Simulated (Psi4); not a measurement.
# HOF (hypofluorous acid), step by step

Wanted: a geometry optimisation (PBE/cc-pVTZ), then vibrational wavenumbers, then the energy (CCSD(T)/def2-TZVP), then the excited states (TDA-PBE/cc-pVTZ) of HOF (hypofluorous acid). 

The calculation is run with Psi4 1.11.

**Measured values to compare with.**

NIST CCCBDB; in doubt, as an older value, an estimate or one at odds with other calculations quotes, for the gas: dipole moment 2.23 D.

The results are compared with them further down.

### 1 The structure to begin with

HOF: 3 atoms, total charge 0, spin state singlet. SMILES: `OF`. All atoms were displaced at random from a relaxed shape. The run starts from this shape.

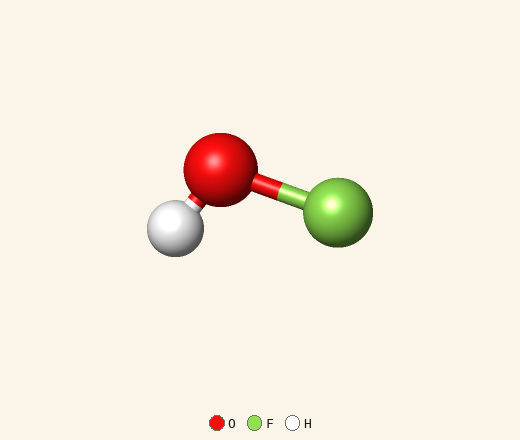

Viewed from a chosen angle; oxygen red, fluorine green, hydrogen white.

### 2 A structure relaxation at PBE/cc-pVTZ (density fitting) (run 1)

File job.inp:

```
memory 1.6 GB

molecule system {
  O      0.369085    -0.218553     0.134290
  F     -0.196258     0.981955    -0.010872
  H     -0.155168    -0.762500    -0.071312
  symmetry c1
}

set {
  reference rks
  geom_maxiter 60
}

result, w = opt('pbe/cc-pVTZ', return_wfn=True)
```

Run with:

```sh
psi4 -n 1 job.inp job.out
```

job.out:

```text
[...]
  Running in c1 symmetry.
[...]
  Nuclear repulsion =   36.677296893475514
[...]
  Multiplicity = 1
[...]
  Nalpha       = 9
  Nbeta        = 9
[...]
    Number of basis functions: 74
[...]
   @DF-RKS iter   1:  -175.25961052186807   -2.43186e-02   8.36951e-03 ADIIS/DIIS
[...]
   @DF-RKS iter   7:  -175.44082254577427   -3.41061e-13   1.75451e-09 DIIS
[...]
  @DF-RKS Final Energy:  -175.44082254577427
   => Energetics <=
    Nuclear Repulsion Energy =             33.2517903291876067
    One-Electron Energy =                -309.5234777755622417
    Two-Electron Energy =                 119.9576929815731887
    DFT Exchange-Correlation Energy =     -19.1268280809728282
    Empirical Dispersion Energy =           0.0000000000000000
    VV10 Nonlocal Energy =                  0.0000000000000000
    Total Energy =                       -175.4408225457742674
[...]
  -Total Gradient:
     Atom            X                  Y                   Z
    ------   -----------------  -----------------  -----------------
       1       -0.000058348013    -0.000275387116    -0.000000000000
       2       -0.000090272092     0.000125602036     0.000000000000
       3        0.000153365263     0.000138143566     0.000000000000
[...]
    Final optimized geometry and variables:
    Molecular point group: c1
    Full point group: Cs
    Geometry (in Angstrom), charge = 0, multiplicity = 1:
    O            0.411368934650    -0.638547086441    -0.000000000000
    F           -0.327475309108     0.603808508752     0.000000000000
    H           -0.355521074722    -1.248124737859    -0.000000000000
    Psi4 run time: 0:00:24.64
[...]
```

The script printed:

```text
Optimizer: Optimization complete!
```

It took 26 s on 1 thread of Intel Xeon Platinum 8259CL at 2.50GHz (Skylake/Cascade Lake), shared host; peak memory 0.39 GiB.

Step by step:

```
step  energy from the first frame kept (eV)  largest force (eV/Å)
   0                                 0.0000               18.7253
   1                                -1.5823                3.2812
   2                                -1.6819                1.3180
   3                                -1.6992                0.6149
   4                                -1.7025                0.2813
   5                                -1.7032                0.1467
   6                                -1.7034                0.0436
   7                                -1.7034                0.0145
```

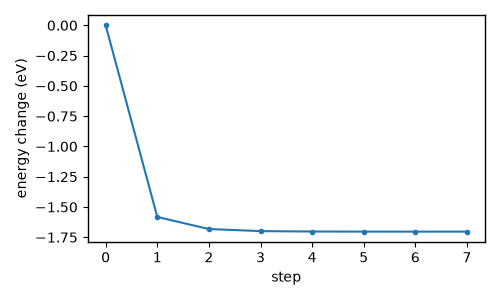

Energy along the run.

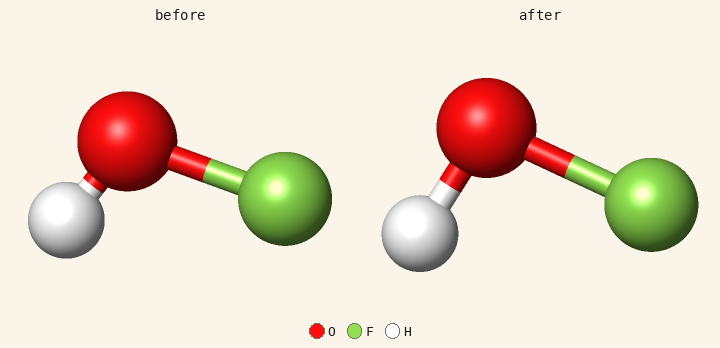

Before and after, at one scale.

After the run. Bond lengths: O1–F2 1.445 Å, O1–H3 0.980 Å. Angles: F2–O1–H3 97.7°.

### 3 The harmonic vibrations at PBE/cc-pVTZ (density fitting) (run 2)

File fho.xyz:

```xyz
3
FHO
O      0.453095    -0.238277     0.162658
F     -0.261258     1.003063    -0.032570
H     -0.263157    -0.847357    -0.112499
```

File calc.py:

```python
import psi4

psi4.set_memory(1600000000)
psi4.set_num_threads(1)
psi4.core.set_output_file('fho.out', False)

with open('fho.xyz') as f:
    atoms = ''.join(f.readlines()[2:])
mol = psi4.geometry('0 1\n' + atoms + '')

psi4.set_options(dict(basis='cc-pVTZ', reference='rks', t=400.0, rotational_symmetry_number=1))

E = psi4.frequency("PBE")
print(f'PBE energy: {E:.10f} Eh')
for k in ('ZPVE', 'ENTHALPY', 'GIBBS FREE ENERGY'):
    print(f'{k}: {psi4.variable(k):.8f} Eh')
```

Run with:

```sh
python calc.py
```

fho.out:

```text
[...]
  Running in cs symmetry.
[...]
  Nuclear repulsion =   33.251779778812036
[...]
  Multiplicity = 1
[...]
  Nalpha       = 9
  Nbeta        = 9
[...]
    Number of basis functions: 74
[...]
   @DF-RKS iter   1:  -175.36685356916581   -2.64683e-01   8.54867e-03 DIIS/ADIIS
[...]
  Running in c1 symmetry.
[...]
   @DF-RKS iter  10:  -175.44082254726951   -4.17799e-12   4.58794e-09 DIIS
[...]
  @DF-RKS Final Energy:  -175.44082254726951
   => Energetics <=
    Nuclear Repulsion Energy =             33.2517620690429325
    One-Electron Energy =                -309.5234288415247192
    Two-Electron Energy =                 119.9576704998265484
    DFT Exchange-Correlation Energy =     -19.1268262746142490
    Empirical Dispersion Energy =           0.0000000000000000
    VV10 Nonlocal Energy =                  0.0000000000000000
    Total Energy =                       -175.4408225472695051
[...]
  -Total Gradient:
     Atom            X                  Y                   Z
    ------   -----------------  -----------------  -----------------
       1       -0.000055364577    -0.000273222196     0.000000512479
       2       -0.000090357531     0.000125711774     0.000000020755
       3        0.000150467408     0.000135868799    -0.000000527133
[...]
  ==> Harmonic Vibrational Analysis <==
[...]
  Freq [cm^-1]                 944.4649           1352.4015           3618.7812
[...]
  IR activ [km/mol]             5.1139             56.8003             28.2484
[...]
  Total E_0, Enthalpy at 0 [K]                                                         -175.42734571 [Eh]
[...]
  Total H, Enthalpy at  400.00 [K]                                                     -175.42208186 [Eh]
[...]
  Total G, Gibbs energy at  400.00 [K]                                                 -175.45826875 [Eh]
[...]
```

The script printed:

```text
PBE energy: -175.4408225460 Eh
ZPVE: 0.01347684 Eh
ENTHALPY: -175.42208186 Eh
GIBBS FREE ENERGY: -175.45826875 Eh
```

Wall time 41 s (1 thread of Intel Xeon Platinum 8259CL at 2.50GHz (Skylake/Cascade Lake), shared host); peak memory 0.38 GiB.

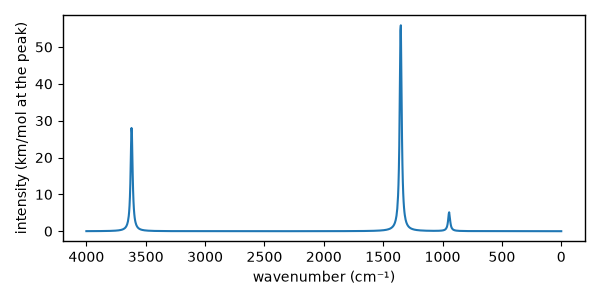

Harmonic infrared spectrum, unscaled, lines broadened by 10 cm⁻¹.

### 4 The energy at CCSD(T)/def2-TZVP (run 3)

File input.in:

```
memory 1.6 GB

molecule {
  0 1
  O      0.453095    -0.238277     0.162658
  F     -0.261258     1.003063    -0.032570
  H     -0.263157    -0.847357    -0.112499
  units angstrom
}

set globals {
  reference rhf
  scf_type pk
  num_frozen_docc 2
}

e, wfn = energy("ccsd(t)/def2-TZVP", return_wfn=True)
```

Run with:

```sh
psi4 -i input.in -o input.out -n 1
```

input.out:

```text
[...]
  Running in cs symmetry.
[...]
  Nuclear repulsion =   33.251779778812036
[...]
  Multiplicity = 1
[...]
  Nalpha       = 9
  Nbeta        = 9
[...]
    Number of basis functions: 68
[...]
   @RHF iter   1:  -174.78278320521881   -7.56774e-01   5.17769e-03 DIIS/ADIIS
[...]
   @RHF iter  12:  -174.81089507005714   -1.79057e-12   7.98410e-09 DIIS
[...]
    Orbital Energies [Eh]
    ---------------------
    Doubly Occupied:
       1Ap   -26.343600     2Ap   -20.696813     3Ap    -1.636956
       4Ap    -1.316246     5Ap    -0.771406     1App   -0.718917
       6Ap    -0.679903     7Ap    -0.608578     2App   -0.548134
[...]
  @RHF Final Energy:  -174.81089507005714
   => Energetics <=
    Nuclear Repulsion Energy =             33.2517797788120362
    One-Electron Energy =                -309.4842425823666190
    Two-Electron Energy =                 101.4215677334974544
    Total Energy =                       -174.8108950700571427
[...]
 Multipole Moments:
 ------------------------------------------------------------------------------------
     Multipole            Electronic (a.u.)      Nuclear  (a.u.)        Total (a.u.)
 ------------------------------------------------------------------------------------
 L = 1.  Multiply by 2.5417464519 to convert [e a0] to [Debye]
 Dipole X            :         -0.3853363           -0.0223883           -0.4077246
 Dipole Y            :          0.9473038           -1.7427532           -0.7954494
 Dipole Z            :          0.0000000            0.0000000            0.0000000
 Magnitude           :                                                    0.8938563
[...]
      * MP2 total energy                      = -175.312612116251358
[...]
      * CCSD total energy                     = -175.319505021064401
[...]
      * CCSD(T) total energy                  = -175.337184277456856
[...]
```

It took 6.9 s on 1 thread of Intel Xeon Platinum 8259CL at 2.50GHz (Skylake/Cascade Lake), shared host; peak memory 0.28 GiB.

### 5 The vertical excitations at TDA-PBE/cc-pVTZ (density fitting, save jk yes) (run 4)

File job.dat:

```
memory 1600 MB

molecule geom {
  0 1
  O      0.453095    -0.238277     0.162658
  F     -0.261258     1.003063    -0.032570
  H     -0.263157    -0.847357    -0.112499
}

set {
  basis   cc-pVTZ
  save_jk true
}

from psi4.driver.procrouting.response.scf_response import tdscf_excitations
e, wfn = energy("pbe", return_wfn=True)
states = tdscf_excitations(wfn, states=6, tda=True)
```

Run with:

```sh
psi4 job.dat job.out -n 1
```

job.out:

```text
[...]
  Running in cs symmetry.
[...]
  Nuclear repulsion =   33.251779778812036
[...]
  Multiplicity = 1
[...]
  Nalpha       = 9
  Nbeta        = 9
[...]
    Number of basis functions: 74
[...]
   @DF-RKS iter   1:  -175.36685356917471   -2.64683e-01   8.54867e-03 DIIS/ADIIS
[...]
   @DF-RKS iter   8:  -175.44082254591680   -3.01705e-09   2.68610e-07 DIIS
[...]
  @DF-RKS Final Energy:  -175.44082254591680
   => Energetics <=
    Nuclear Repulsion Energy =             33.2517797788120362
    One-Electron Energy =                -309.5234955526286740
    Two-Electron Energy =                 119.9577249119190867
    DFT Exchange-Correlation Energy =     -19.1268316840192334
    Empirical Dispersion Energy =           0.0000000000000000
    VV10 Nonlocal Energy =                  0.0000000000000000
    Total Energy =                       -175.4408225459168023
[...]
 Multipole Moments:
 ------------------------------------------------------------------------------------
     Multipole            Electronic (a.u.)      Nuclear  (a.u.)        Total (a.u.)
 ------------------------------------------------------------------------------------
 L = 1.  Multiply by 2.5417464519 to convert [e a0] to [Debye]
 Dipole X            :         -0.3747368           -0.0223883           -0.3971251
 Dipole Y            :          1.1147211           -1.7427532           -0.6280320
 Dipole Z            :          0.0000000            0.0000000            0.0000000
 Magnitude           :                                                    0.7430563
[...]
                                    Excitation Energy         Total Energy        Oscillator Strength             Rotatory Strength
[...]
Excited State    1 (1 App):   0.16849 au   270.42 nm f = 0.0000
[...]
Excited State    3 (1 App):   0.26863 au   169.61 nm f = 0.0078
[...]
```

Run time: 11 s. Hardware: 1 thread of Intel Xeon Platinum 8259CL at 2.50GHz (Skylake/Cascade Lake), shared host; peak memory 0.36 GiB.

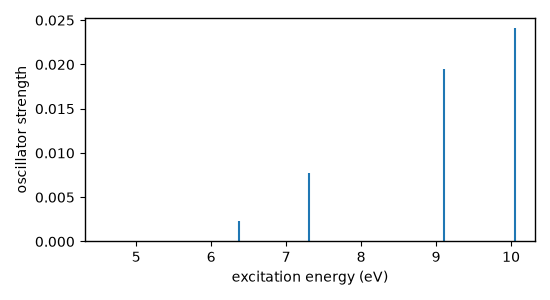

Vertical excitations as sticks.

The roots found:

```
excited state  energy (eV)  strength  label
            1        4.585    0.0000  App 1
            2        6.368    0.0024   Ap 1
            3        7.310    0.0078  App 1
            4        8.292    0.0000  App 1
            5        9.110    0.0195   Ap 1
            6       10.046    0.0241   Ap 1
```

### 6 What came out

```
                                                                  quantity             value
                               run 1, PBE/cc-pVTZ: total energy at the end     -175.44082 Eh
                                         run 1, PBE/cc-pVTZ: dipole moment            1.89 D
                                           run 1, PBE/cc-pVTZ: HOMO energy          -7.03 eV
                                           run 1, PBE/cc-pVTZ: LUMO energy          -3.11 eV
                                         run 1, PBE/cc-pVTZ: HOMO–LUMO gap           3.92 eV
                            run 2, PBE/cc-pVTZ: lowest harmonic wavenumber          944 cm⁻¹
                           run 2, PBE/cc-pVTZ: highest harmonic wavenumber         3619 cm⁻¹
                                     run 2, PBE/cc-pVTZ: zero-point energy       35.4 kJ/mol
run 2, PBE/cc-pVTZ: ideal-gas entropy at 400 K (symmetry number 1 as used)  56.8 cal/(mol K)
                                    run 3, CCSD(T)/def2-TZVP: total energy     -175.33718 Eh
             run 3, CCSD(T)/def2-TZVP: HOMO energy (Hartree–Fock orbitals)         -14.92 eV
             run 3, CCSD(T)/def2-TZVP: LUMO energy (Hartree–Fock orbitals)           3.16 eV
           run 3, CCSD(T)/def2-TZVP: HOMO–LUMO gap (Hartree–Fock orbitals)          18.08 eV
     run 3, CCSD(T)/def2-TZVP: correlation energy (2 core orbitals frozen)        -526.3 mEh
                                  run 3, CCSD(T)/def2-TZVP: (T) correction        -17.68 mEh
                                   run 3, CCSD(T)/def2-TZVP: T1 diagnostic             0.013
                 run 4, TDA-PBE/cc-pVTZ: ground-state or mean-field energy     -175.44082 Eh
             run 4, TDA-PBE/cc-pVTZ: dipole moment (PBE Kohn–Sham density)            1.89 D
              run 4, TDA-PBE/cc-pVTZ: HOMO energy (PBE Kohn–Sham orbitals)          -7.03 eV
              run 4, TDA-PBE/cc-pVTZ: LUMO energy (PBE Kohn–Sham orbitals)          -3.11 eV
            run 4, TDA-PBE/cc-pVTZ: HOMO–LUMO gap (PBE Kohn–Sham orbitals)           3.92 eV
                          run 4, TDA-PBE/cc-pVTZ: lowest excitation energy           4.58 eV
```

What this shows: The optimisation (run 1, PBE/cc-pVTZ) took 8 steps and changed the energy by -1.703 eV. All 3 modes (run 2, PBE/cc-pVTZ) are real, so the shape is a minimum at this level. At PBE/cc-pVTZ: The measured dipole moment is 2.23 D (NIST CCCBDB; in doubt, as an older value, an estimate or one at odds with other calculations); the computed value is 0.34 D (15 %) too low. The triples (run 3, CCSD(T)/def2-TZVP) make up 3.4 % of the correlation energy. The brightest of the 6 transitions from the ground state lies at 10.05 eV (123 nm, f = 0.024); the lowest, at 4.58 eV, has f = 0.000. Roots above 7.0 eV lie over the negative of the HOMO energy, where those of Rydberg kind are poorly described; valence roots are less touched.
